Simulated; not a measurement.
# Structure of BaSi₂

BaSi₂ (space group P3̄m1, No. 164), a = 3.994 Å and c = 5.095 Å. Cell and atoms were relaxed with PBEsol with D3(BJ) dispersion.

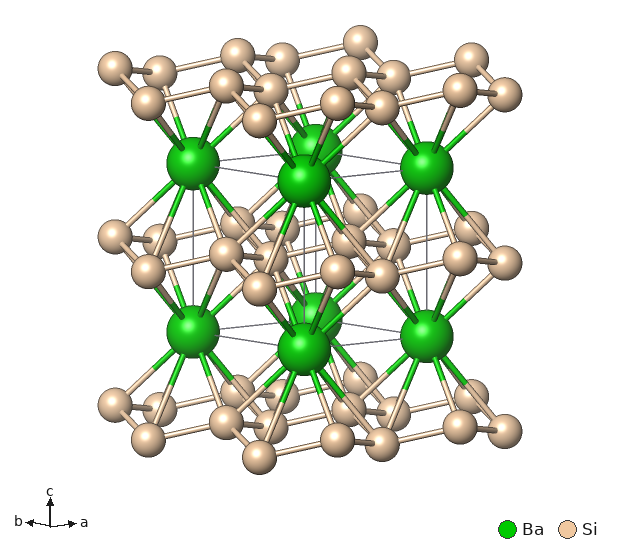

Thin lines mark the conventional cell. Atoms beyond the cell are drawn where they complete the neighbours of those inside.

**How many Si atoms surround each Ba, and how far away?** Twelve Si, six at 3.23 Å and six at 3.65 Å.

**And seen from Si: to which atoms is it bound?** To six Ba and three Si.

The run (cell relaxation, PBEsol+D3(BJ), BaSi2, 3 atoms, k-mesh 12×12×8, cutoff 420 eV) took 16 s on 4 threads of Arm Neoverse V2, shared host.
